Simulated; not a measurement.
# Relaxation around Fe on the Al site in Al₂O₃

Fe on the Al site in Al₂O₃, a crystal with space group R3̄c: neutral, in a supercell of 80 atoms whose total spin moment was set to 5 μB. The atoms were relaxed with PBEsol.

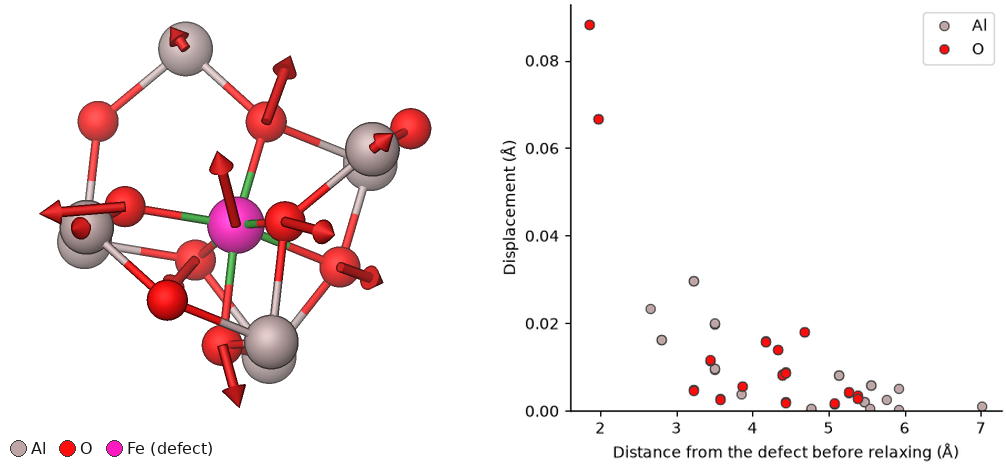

Left: the surroundings of the defect before relaxing, with arrows 16 times as long as the displacements. Right: how far each other atom moves.

The nearest neighbours of the Fe atom are six O. Their distance from it grows from 1.92 to 2.00 Å on average. The largest displacement of another atom is 0.09 Å; beyond 4.8 Å, half the shortest distance between a defect and its periodic image, no atom moves by more than 0.01 Å.

Run time: 93 s on 4 threads of Arm Neoverse V1, shared host (relaxation of atoms, PBEsol, spin-polarised, Al31FeO48, 80 atoms, k-mesh 1×1×1, cutoff 420 eV).
